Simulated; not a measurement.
Geometry relaxation of La₂NiO₄ (part 1 of 3)

System: La₂NiO₄ (I4/mmm, 7 atoms in the cell).
Method: DFT r2SCAN, scalar-relativistic, plane waves, PAW, spin-polarised.

The structure derives from an entry of the Crystallography Open Database. Figures and captions count atoms from 1; the log counts them from 0 in places.

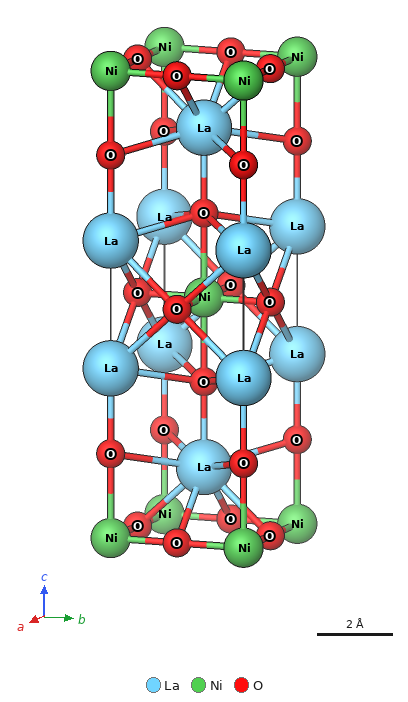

Figure 1. The starting structure (ball-and-stick view of the cell 2 times as large as that of the calculation, set on its symmetry axes, seen slightly off an axis).

Input
```yaml
crystal:
  lattice:
    - [-1.9279900877, 1.9279900877, 6.3894335113]
    - [1.9279900877, -1.9279900877, 6.3894335113]
    - [1.9279900877, 1.9279900877, -6.3894335113]
  atoms:
    - { symbol: La, position: [0.3632393312, 0.3632393312, 0.0] }
    - { symbol: La, position: [0.6367606688, 0.6367606688, 0.0] }
    - { symbol: Ni, position: [0.0, 0.0, 0.0], spin: 2.0 }
    - { symbol: O, position: [0.5, 0.0, 0.5] }
    - { symbol: O, position: [0.0, 0.5, 0.5] }
    - { symbol: O, position: [0.1804462126, 0.1804462126, 0.0] }
    - { symbol: O, position: [0.8195537874, 0.8195537874, 0.0] }
basis:
  ecutwfc: 500
  ecutrho_ratio: 4
kpoints:
  mp_grid: { grid: [10, 10, 10] }
hamiltonian:
  xc: r2scan
scf:
  occupations: { method: gaussian, width: 0.05 }
output:
  forces: true
  stress: true
  eigenvalues: true
  populations: true
magnetization:
  spin_polarized: true
relax:
  f_tol: 0.02
  max_steps: 40
  cell: { stress_tol: 0.2, fix: [volume] }
```

Run on 4 threads of Arm Neoverse V2, 24 GiB of memory available, shared host.

Launch command:
```bash
dft run input.yaml --threads 4 --pin off --max-ram 8192MiB --backend cpu --events-out ev --progress --plain --runs-dir out
```

Output
```
basis.fft_grid_basis auto: the FFT boxes are laid along the combinations [[1, 0, 1], [0, 1, 1], [0, 0, 1]] of the cell's own vectors, 3.856, 3.856 and 6.947 Å long. The dense box has 30×30×54 points. Along the cell's own vectors, as sized, it would have 54×54×54, 3.24 times as many. Of the 16 symmetry operations that the crystal satisfies within crystal.symmetry.tolerance (time reversal apart; of a slab, those that keep its plane) the dense box along the cell's own vectors carries 16, and the one as laid loses 12 of those. basis.fft_grid_basis: typed keeps the cell's own vectors: state it where this run's energies or levels are differenced outside the engine with another run's, or held beside a run that keeps those vectors.
La: projections on atomic orbitals take those of the free atom [Kr 4d10] 4f0 5s2 5p6 5d1 6s2, of charge +0.00 (hamiltonian.pseudopotentials.projection_atoms); the dataset's partial waves leave at most 1.9e-5 of an orbital's norm unspanned inside its sphere
Engine: dft, aarch64-unknown-linux-gnu
Pseudopotentials: kind: paw
Pseudopotential: La, paw, valence charge 11, recommended cutoff 500 eV (meta_gga), La.paw
Pseudopotential: Ni, paw, valence charge 18, recommended cutoff 500 eV (meta_gga), Ni.paw
Pseudopotential: O, paw, valence charge 6, recommended cutoff 500 eV (meta_gga), O.paw
Functional definition: r2SCAN
  parameter k0 = 0.174
  parameter k1 = 0.065
  parameter a1 = 4.9479
  exchange = r2scan_x(k0 = k0, k1 = k1, a1 = a1)
  correlation = r2scan_c
Crystal: 7 atoms, lattice volume = 95.002 Å³
Basis set: ecut = 500 eV, 2379 PW (Γ), FFT grids on a1+a3, a2+a3, a3, exchange–correlation on 120×120×216 points (64 copies of the dense FFT grid, shifted against one another)
Bands: 40, of which v1, the nominal top of the filled ones, is band 32 counted from 1 (31 counted from 0)
Symmetry: 16 space group operations
Space group: I4/mmm (ITA 139), of the structure as read, at distance tolerance 4.6e-5 Å
Magnetic group: BNS 139.531 (UNI 1191), of the structure as read, at distance tolerance 4.6e-5 Å
k-points: 102 of 1000
Non-local potential: La, projectors of the file, l = 0: 3, l = 1: 2, l = 2: 2, l = 3: 3
Non-local potential: Ni, projectors of the file, l = 0: 3, l = 1: 2, l = 2: 3, l = 3: 1
Non-local potential: O, projectors of the file, l = 0: 2, l = 1: 2, l = 2: 1
PAW form: soft (Blöchl's): semilocal exchange-correlation on the pseudo side does not see the compensation charge
PAW frozen core: La, regenerated for the run's functional (the file was generated under x = pbe(κ = 0.804, μ = 0.2195149727645171), c = pbe(β = 0.06672455060314922))
PAW frozen core: Ni, regenerated for the run's functional (the file was generated under x = pbe(κ = 0.804, μ = 0.2195149727645171), c = pbe(β = 0.06672455060314922))
PAW frozen core: O, regenerated for the run's functional (the file was generated under x = pbe(κ = 0.804, μ = 0.2195149727645171), c = pbe(β = 0.06672455060314922))
PAW one-centre angular grid: La, 974 points (default); XC on 160 Gauss nodes
PAW one-centre angular grid: Ni, 590 points (default); XC on 160 Gauss nodes
PAW one-centre angular grid: O, 302 points (default); XC on 160 Gauss nodes
Initial density: superposition of atomic densities (chi_scale 0.1, normalization cell, long waves kept (reshape's long-wave potential 0.05 eV rms))
Starting moments: Σ|m| = 2 μB on 1 of 7 sites
Initial wavefunctions: pseudopotential atomic-orbital guess
Functional: x = r2scan, c = r2scan; τ floored in thin density (d = 2e-4 eV/Å³)
SCF iter   1: F=—  HF=-20656.227253 eV  |F-HF|=—  |Δ(HF+E_count)|=         —  Δρ=5.68e-2 (↑3.01e-2 ↓5.68e-2)  dr2=3.23e0  dr2_τ=3.32e-2  dr2_m=3.73e-1  M=1.778 μB ∫|m|=1.830 μB  β_m=1.00  ethr=3.10e-3  ⟨swp⟩=4.6  Hψ=28537  notcnv=0
Mixer restart at iter 1: flushing history
preconditioner: auto → Kerker (q_TF=auto, 2.554 Å⁻¹)  [metal: Δε(μ)=0.010 eV  Ē_g=11.171 eV  σ=0.050 eV  W_gap=0.11  n_scr=32 (ndim 8)  ℏωp=27.5 eV  f_vac=0.000  D(μ)=2.33/eV (n_scr^D=12)]
spin=Collinear: Kerker preconditioning applied to the charge; magnetization (m = ρ↑ − ρ↓) channel mixes plain (no charge-response kernel on spin).
SCF iter   2: F=—  HF=-20657.612705 eV  |F-HF|=—  |Δ(HF+E_count)|=    1.39e0  Δρ=2.46e-2 (↑2.30e-2 ↓2.46e-2)  dr2=9.35e-1  dr2_τ=1.82e-2  dr2_m=3.45e-2  M=1.892 μB ∫|m|=1.971 μB  β_m=1.00  ethr=3.10e-3  ⟨swp⟩=3.1  Hψ=18150  notcnv=0  defer=532  κ⁻¹=1.0e0(r=1)
SCF iter   3: F=—  HF=-20658.391641 eV  |F-HF|=—  |Δ(HF+E_count)|=   7.79e-1  Δρ=1.51e-2 (↑1.50e-2 ↓1.51e-2)  dr2=4.59e-1  dr2_τ=6.83e-3  dr2_m=1.72e-3  M=1.944 μB ∫|m|=2.028 μB  β_m=1.00  ethr=1.46e-3  ⟨swp⟩=2.9  Hψ=10543  notcnv=0  defer=527  κ⁻¹=8.6e-2(r=2)
SCF iter   4: F=—  HF=-20658.957788 eV  |F-HF|=—  |Δ(HF+E_count)|=   5.66e-1  Δρ=7.35e-3 (↑7.35e-3 ↓7.35e-3)  dr2=1.60e-1  dr2_τ=2.10e-3  dr2_m=1.80e-3  M=1.970 μB ∫|m|=2.057 μB  β_m=1.00  ethr=7.18e-4  ⟨swp⟩=3.5  Hψ=17402  notcnv=0  defer=541  κ⁻¹=2.1e-2(r=3)
SCF iter   5: F=—  HF=-20658.932385 eV  |F-HF|=—  |Δ(HF+E_count)|=         —  Δρ=4.18e-3 (↑3.23e-3 ↓4.18e-3)  dr2=3.68e-2  dr2_τ=3.44e-4  dr2_m=2.44e-3  M=1.995 μB ∫|m|=2.080 μB  β_m=1.00  ethr=2.50e-4  ⟨swp⟩=4.1  Hψ=18255  notcnv=0  defer=548
Mixer restart at iter 5: flushing history
SCF iter   6: F=—  HF=-20658.994411 eV  |F-HF|=—  |Δ(HF+E_count)|=   6.20e-2  Δρ=2.36e-3 (↑2.36e-3 ↓2.35e-3)  dr2=2.16e-2  dr2_τ=1.60e-4  dr2_m=2.33e-5  M=1.993 μB ∫|m|=2.075 μB  β_m=1.00  ethr=5.75e-5  ⟨swp⟩=2.0  Hψ=9751  notcnv=0  defer=578  κ⁻¹=1.0e0(r=1)
SCF iter   7: F=—  HF=-20659.055383 eV  |F-HF|=—  |Δ(HF+E_count)|=   6.10e-2  Δρ=1.44e-3 (↑1.43e-3 ↓1.44e-3)  dr2=1.11e-2  dr2_τ=5.65e-5  dr2_m=3.59e-5  M=1.988 μB ∫|m|=2.071 μB  β_m=1.00  ethr=3.37e-5  ⟨swp⟩=1.5  Hψ=8868  notcnv=0  defer=597  κ⁻¹=1.4e-1(r=2)
SCF iter   8: F=—  HF=-20659.081722 eV  |F-HF|=—  |Δ(HF+E_count)|=   2.63e-2  Δρ=8.42e-4 (↑8.42e-4 ↓6.39e-4)  dr2=3.03e-3  dr2_τ=1.37e-5  dr2_m=5.66e-5  M=1.976 μB ∫|m|=2.063 μB  β_m=1.00  ethr=1.74e-5  ⟨swp⟩=2.2  Hψ=14130  notcnv=0  defer=597  κ⁻¹=4.0e-2(r=3)
SCF iter   9: F=—  HF=-20659.078214 eV  |F-HF|=—  |Δ(HF+E_count)|=   3.51e-3  Δρ=5.31e-4 (↑4.90e-4 ↓5.31e-4)  dr2=8.36e-4  dr2_τ=9.36e-6  dr2_m=7.24e-6  M=1.972 μB ∫|m|=2.059 μB  β_m=1.00  ethr=4.73e-6  ⟨swp⟩=2.2  Hψ=12229  notcnv=0  defer=589  κ⁻¹=2.6e-2(r=4)
SCF iter  10: F=—  HF=-20659.078391 eV  |F-HF|=—  |Δ(HF+E_count)|=   1.76e-4  Δρ=4.43e-4 (↑4.24e-4 ↓4.43e-4)  dr2=4.29e-4  dr2_τ=5.62e-6  dr2_m=5.00e-6  M=1.971 μB ∫|m|=2.058 μB  β_m=1.00  ethr=1.31e-6  ⟨swp⟩=2.6  Hψ=13704  notcnv=0  defer=595  κ⁻¹=2.7e-3(r=5)
SCF iter  11: F=—  HF=-20659.081150 eV  |F-HF|=—  |Δ(HF+E_count)|=   2.76e-3  Δρ=2.41e-4 (↑2.41e-4 ↓1.82e-4)  dr2=1.63e-4  dr2_τ=1.32e-6  dr2_m=5.10e-6  M=1.973 μB ∫|m|=2.059 μB  β_m=1.00  ethr=6.70e-7  ⟨swp⟩=2.2  Hψ=14292  notcnv=0  defer=595  κ⁻¹=5.8e-4(r=6)
SCF iter  12: F=—  HF=-20659.081491 eV  |F-HF|=—  |Δ(HF+E_count)|=   3.41e-4  Δρ=1.29e-4 (↑1.24e-4 ↓1.29e-4)  dr2=5.49e-5  dr2_τ=4.90e-7  dr2_m=2.19e-7  M=1.973 μB ∫|m|=2.059 μB  β_m=1.00  ethr=2.54e-7  ⟨swp⟩=2.1  Hψ=11087  notcnv=0  defer=589  κ⁻¹=3.2e-4(r=7)
SCF iter  13: F=—  HF=-20659.081613 eV  |F-HF|=—  |Δ(HF+E_count)|=   1.22e-4  Δρ=7.65e-5 (↑7.65e-5 ↓5.68e-5)  dr2=1.49e-5  dr2_τ=1.03e-7  dr2_m=1.21e-6  M=1.974 μB ∫|m|=2.060 μB  β_m=1.00  ethr=8.58e-8  ⟨swp⟩=2.0  Hψ=14694  notcnv=0  defer=589  κ⁻¹=8.4e-5(r=8)
SCF iter  14: F=—  HF=-20659.081613 eV  |F-HF|=—  |Δ(HF+E_count)|=   4.47e-7  Δρ=5.66e-5 (↑5.66e-5 ↓3.16e-5)  dr2=3.66e-6  dr2_τ=4.32e-8  dr2_m=4.30e-7  M=1.974 μB ∫|m|=2.059 μB  β_m=1.00  ethr=2.32e-8  ⟨swp⟩=2.0  Hψ=14690  notcnv=0  defer=589  κ⁻¹=9.9e-5(r=8)
SCF iter  15: F=—  HF=-20659.081616 eV  |F-HF|=—  |Δ(HF+E_count)|=   2.32e-6  Δρ=3.64e-5 (↑3.64e-5 ↓2.32e-5)  dr2=1.62e-6  dr2_τ=2.24e-8  dr2_m=1.18e-7  M=1.973 μB ∫|m|=2.059 μB  β_m=1.00  ethr=5.72e-9  ⟨swp⟩=1.2  Hψ=8194  notcnv=0  defer=589  κ⁻¹=4.3e-5(r=8)
SCF iter  16: F=—  HF=-20659.081619 eV  |F-HF|=—  |Δ(HF+E_count)|=   2.98e-6  Δρ=1.13e-5 (↑9.97e-6 ↓1.13e-5)  dr2=1.65e-7  dr2_τ=3.54e-9  dr2_m=5.09e-9  M=1.973 μB ∫|m|=2.059 μB  β_m=1.00  ethr=2.53e-9  ⟨swp⟩=2.0  Hψ=14625  notcnv=0  defer=593  κ⁻¹=4.2e-5(r=8)
SCF iter  17: F=—  HF=-20659.081620 eV  |F-HF|=—  |Δ(HF+E_count)|=   1.41e-6  Δρ=5.15e-6 (↑4.53e-6 ↓5.15e-6)  dr2=3.96e-8  dr2_τ=5.00e-10  dr2_m=4.97e-10  M=1.973 μB ∫|m|=2.059 μB  β_m=1.00  ethr=2.58e-10  ⟨swp⟩=2.0  Hψ=14702  notcnv=0  defer=594  κ⁻¹=5.6e-5(r=8)
SCF iter  18: F=-20659.081620 eV  HF=-20659.081620 eV  |F-HF|=1.56e-8  |Δ(HF+E_count)|=   3.58e-7  Δρ=5.33e-6 (↑3.35e-6 ↓5.33e-6)  dr2=3.49e-8  dr2_τ=2.93e-10  dr2_m=5.39e-9  M=1.973 μB ∫|m|=2.059 μB  ethr=6.19e-11  ⟨swp⟩=13.2  Hψ=41856  notcnv=0
SCF 1 converged in 18 iterations: F = -20659.081620 eV  dr2 = 3.49e-8
  greatest PAW one-centre occupation: 1.003 electrons in one spin orbital (limit 2), on the Ni atom at site 2 (counted from 0), in its partial waves of l = 1
relax step   1: F+E_penalty+E_count = -20659.08162036 eV  Δ(F+E_penalty+E_count) = +0.000e0 eV  max|allowed force component| = 3.764e-1 eV/Å  Δτ_max = 0.0000 Å  P = -0.934 GPa  Ω = 95.002 Å³  fix = [volume]  reactions: volume -0.934 GPa  (18 SCF iters, dr2 threshold 1.00e-7 eV, accepted)
Basis set: ecut = 500 eV, 2371 PW (Γ), FFT grids on a1+a3, a2+a3, a3, exchange–correlation on 120×120×216 points (64 copies of the dense FFT grid, shifted against one another)
Initial density: handed on by an earlier stage of this run
Starting moments: Σ|m| = 2 μB on 1 of 7 sites; this step starts from the density that it was given
Initial wavefunctions: those handed on with the density
iter 1 solved again at ethr=8.68e-6 eV; its pass at ethr=3.10e-3 eV (dr2=5.55e-3 eV) is discarded
SCF iter   1: F=—  HF=-20659.118558 eV  |F-HF|=—  |Δ(HF+E_count)|=         —  Δρ=2.23e-3 (↑1.84e-3 ↓2.23e-3)  dr2=6.31e-3  dr2_τ=2.35e-2  dr2_m=9.28e-4  M=1.984 μB ∫|m|=2.069 μB  β_m=1.00  ethr=8.68e-6  ⟨swp⟩=2.3  Hψ=56394  notcnv=0
preconditioner: auto → Kerker (q_TF=auto, 2.315 Å⁻¹)  [metal: Δε(μ)=0.018 eV  Ē_g=11.877 eV  σ=0.050 eV  W_gap=0.19  n_scr=24 (ndim 8)  ℏωp=27.5 eV  f_vac=0.005  D(μ)=0.41/eV (n_scr^D=0)]
spin=Collinear: Kerker preconditioning applied to the charge; magnetization (m = ρ↑ − ρ↓) channel mixes plain (no charge-response kernel on spin).
SCF iter   2: F=—  HF=-20659.116071 eV  |F-HF|=—  |Δ(HF+E_count)|=   2.49e-3  Δρ=1.04e-3 (↑1.01e-3 ↓1.04e-3)  dr2=2.08e-3  dr2_τ=4.83e-5  dr2_m=1.53e-5  M=1.982 μB ∫|m|=2.068 μB  β_m=1.00  ethr=8.68e-6  ⟨swp⟩=2.1  Hψ=15001  notcnv=0  κ⁻¹=1.0e0(r=1)
SCF iter   3: F=—  HF=-20659.116253 eV  |F-HF|=—  |Δ(HF+E_count)|=   1.82e-4  Δρ=6.44e-4 (↑6.35e-4 ↓6.44e-4)  dr2=1.05e-3  dr2_τ=1.65e-5  dr2_m=9.86e-7  M=1.981 μB ∫|m|=2.067 μB  β_m=1.00  ethr=3.25e-6  ⟨swp⟩=1.0  Hψ=8160  notcnv=0  κ⁻¹=1.0e-2(r=2)
SCF iter   4: F=—  HF=-20659.116487 eV  |F-HF|=—  |Δ(HF+E_count)|=   2.34e-4  Δρ=1.70e-4 (↑1.70e-4 ↓1.68e-4)  dr2=3.12e-4  dr2_τ=1.22e-6  dr2_m=5.07e-7  M=1.980 μB ∫|m|=2.067 μB  β_m=1.00  ethr=1.64e-6  ⟨swp⟩=2.2  Hψ=13031  notcnv=0  κ⁻¹=1.3e-3(r=3)
SCF iter   5: F=—  HF=-20659.116463 eV  |F-HF|=—  |Δ(HF+E_count)|=   2.37e-5  Δρ=1.45e-4 (↑1.44e-4 ↓1.45e-4)  dr2=1.30e-4  dr2_τ=6.07e-7  dr2_m=5.45e-8  M=1.980 μB ∫|m|=2.066 μB  β_m=1.00  ethr=4.88e-7  ⟨swp⟩=2.2  Hψ=14432  notcnv=0  κ⁻¹=4.7e-4(r=4)
SCF iter   6: F=—  HF=-20659.116458 eV  |F-HF|=—  |Δ(HF+E_count)|=   5.73e-6  Δρ=8.47e-5 (↑7.87e-5 ↓8.47e-5)  dr2=3.17e-5  dr2_τ=2.64e-7  dr2_m=1.72e-7  M=1.979 μB ∫|m|=2.066 μB  β_m=1.00  ethr=2.03e-7  ⟨swp⟩=2.2  Hψ=10454  notcnv=0  κ⁻¹=1.4e-4(r=5)
SCF iter   7: F=—  HF=-20659.116467 eV  |F-HF|=—  |Δ(HF+E_count)|=   8.94e-6  Δρ=3.42e-5 (↑3.42e-5 ↓3.32e-5)  dr2=4.60e-6  dr2_τ=2.96e-8  dr2_m=1.68e-8  M=1.979 μB ∫|m|=2.065 μB  β_m=1.00  ethr=4.95e-8  ⟨swp⟩=2.0  Hψ=13290  notcnv=0  κ⁻¹=1.7e-5(r=6)
SCF iter   8: F=—  HF=-20659.116470 eV  |F-HF|=—  |Δ(HF+E_count)|=   3.38e-6  Δρ=2.41e-5 (↑2.41e-5 ↓2.37e-5)  dr2=2.34e-6  dr2_τ=1.13e-8  dr2_m=1.98e-8  M=1.979 μB ∫|m|=2.065 μB  β_m=1.00  ethr=7.18e-9  ⟨swp⟩=2.5  Hψ=12604  notcnv=0  κ⁻¹=9.7e-6(r=7)
SCF iter   9: F=—  HF=-20659.116471 eV  |F-HF|=—  |Δ(HF+E_count)|=   1.28e-6  Δρ=1.12e-5 (↑1.12e-5 ↓1.01e-5)  dr2=3.27e-7  dr2_τ=3.89e-9  dr2_m=7.17e-9  M=1.979 μB ∫|m|=2.064 μB  β_m=1.00  ethr=3.66e-9  ⟨swp⟩=2.4  Hψ=13938  notcnv=0  κ⁻¹=3.1e-6(r=8)
SCF iter  10: F=-20659.116471 eV  HF=-20659.116471 eV  |F-HF|=4.59e-8  |Δ(HF+E_count)|=   6.04e-8  Δρ=9.68e-6 (↑8.72e-6 ↓9.68e-6)  dr2=1.56e-7  dr2_τ=2.07e-9  dr2_m=2.27e-9  M=1.979 μB ∫|m|=2.064 μB  ethr=5.10e-10  ⟨swp⟩=6.5  Hψ=35511  notcnv=0
SCF 2 converged in 10 iterations: F = -20659.116471 eV  dr2 = 1.56e-7
[... from here on the iterations of each SCF are left out, up to the last one ...]
relax step   2: F+E_penalty+E_count = -20659.11647136 eV  Δ(F+E_penalty+E_count) = -3.485e-2 eV  max|allowed force component| = 1.254e-1 eV/Å  Δτ_max = 0.0338 Å  P = -1.203 GPa  Ω = 95.002 Å³  energy of the carried Pulay correction = -1.023e-17 eV  fix = [volume]  reactions: volume -1.203 GPa  (10 SCF iters, dr2 threshold 7.00e-7 eV, accepted)
Basis set: ecut = 500 eV, 2399 PW (Γ), FFT grids on a1+a3, a2+a3, a3, exchange–correlation on 120×120×216 points (64 copies of the dense FFT grid, shifted against one another)
preconditioner: auto → Resta (q_TF=auto, 2.554 Å⁻¹)  ε∞=6.3  [insulator: Δε(μ)=0.319 eV  Ē_g=11.919 eV  σ=0.050 eV  W_gap=1.00  n_scr=32 (ndim 8)  ℏωp=27.5 eV  f_vac=0.010  D(μ)=0.00/eV (n_scr^D=0)  ε∞_Penn≈6.3]
spin=Collinear: Resta preconditioning applied to the charge; magnetization (m = ρ↑ − ρ↓) channel mixes plain (no charge-response kernel on spin).
SCF 3 converged in 10 iterations: F = -20659.078839 eV  dr2 = 1.03e-7
relax step   3: F+E_penalty+E_count = -20659.07883928 eV  Δ(F+E_penalty+E_count) = +3.763e-2 eV  max|allowed force component| = 1.090e0 eV/Å  Δτ_max = 0.0483 Å  P = -0.626 GPa  Ω = 95.002 Å³  fix = [volume]  (10 SCF iters, dr2 threshold 7.00e-7 eV, rejected (line search))
Basis set: ecut = 500 eV, 2375 PW (Γ), FFT grids on a1+a3, a2+a3, a3, exchange–correlation on 120×120×216 points (64 copies of the dense FFT grid, shifted against one another)
preconditioner: auto → Kerker (q_TF=auto, 2.314 Å⁻¹)  [metal: Δε(μ)=0.012 eV  Ē_g=11.844 eV  σ=0.050 eV  W_gap=0.14  n_scr=24 (ndim 8)  ℏωp=27.5 eV  f_vac=0.005  D(μ)=0.52/eV (n_scr^D=0)]
spin=Collinear: Kerker preconditioning applied to the charge; magnetization (m = ρ↑ − ρ↓) channel mixes plain (no charge-response kernel on spin).
SCF 4 converged in 16 iterations: F = -20659.123760 eV  dr2 = 2.45e-10
relax step   4: F+E_penalty+E_count = -20659.12376048 eV  Δ(F+E_penalty+E_count) = -7.289e-3 eV  max|allowed force component| = 6.712e-2 eV/Å  Δτ_max = 0.0120 Å  P = -1.140 GPa  Ω = 95.002 Å³  fix = [volume]  reactions: volume -1.140 GPa  (16 SCF iters, accepted)
preconditioner: auto → Resta (q_TF=auto, 2.554 Å⁻¹)  ε∞=6.4  [insulator: Δε(μ)=0.121 eV  Ē_g=11.860 eV  σ=0.050 eV  W_gap=0.64  n_scr=32 (ndim 8)  ℏωp=27.5 eV  f_vac=0.006  D(μ)=0.16/eV (n_scr^D=0)  ε∞_Penn≈6.4]
spin=Collinear: Resta preconditioning applied to the charge; magnetization (m = ρ↑ − ρ↓) channel mixes plain (no charge-response kernel on spin).
SCF 5 converged in 7 iterations: F = -20659.124552 eV  dr2 = 6.26e-8
relax step   5: F+E_penalty+E_count = -20659.12455202 eV  Δ(F+E_penalty+E_count) = -7.915e-4 eV  max|allowed force component| = 3.519e-2 eV/Å  Δτ_max = 0.0031 Å  P = -1.096 GPa  Ω = 95.002 Å³  energy of the carried Pulay correction = -1.023e-17 eV  fix = [volume]  reactions: volume -1.096 GPa  (7 SCF iters, dr2 threshold 5.21e-7 eV, accepted)
preconditioner: auto → Resta (q_TF=auto, 2.554 Å⁻¹)  ε∞=6.4  [insulator: Δε(μ)=0.121 eV  Ē_g=11.867 eV  σ=0.050 eV  W_gap=0.67  n_scr=32 (ndim 8)  ℏωp=27.5 eV  f_vac=0.006  D(μ)=0.17/eV (n_scr^D=0)  ε∞_Penn≈6.4]
spin=Collinear: Resta preconditioning applied to the charge; magnetization (m = ρ↑ − ρ↓) channel mixes plain (no charge-response kernel on spin).
SCF 6 converged in 7 iterations: F = -20659.124813 eV  dr2 = 6.04e-8
relax step   6: F+E_penalty+E_count = -20659.12481311 eV  Δ(F+E_penalty+E_count) = -2.611e-4 eV  max|allowed force component| = 2.368e-4 eV/Å  Δτ_max = 0.0033 Å  P = -1.043 GPa  Ω = 95.002 Å³  energy of the carried Pulay correction = -4.092e-17 eV  fix = [volume]  reactions: volume -1.043 GPa  (7 SCF iters, dr2 threshold 1.35e-7 eV, accepted)
Basis set: ecut = 500 eV, 2399 PW (Γ), FFT grids on a1+a3, a2+a3, a3, exchange–correlation on 120×120×200 points (64 copies of the dense FFT grid, shifted against one another)
Initial wavefunctions: pseudopotential atomic-orbital guess (no wavefunctions were taken with the density)
iter 1 solved again at ethr=2.57e-8 eV; its pass at ethr=3.10e-3 eV (dr2=1.64e-5 eV) is discarded
```

Run time: the r2SCAN fixed-volume relaxation behind this (7 atoms in its input) took 4.3 min (wall time) on 4 threads of Arm Neoverse V2. The machine was shared, and the program was a development build.
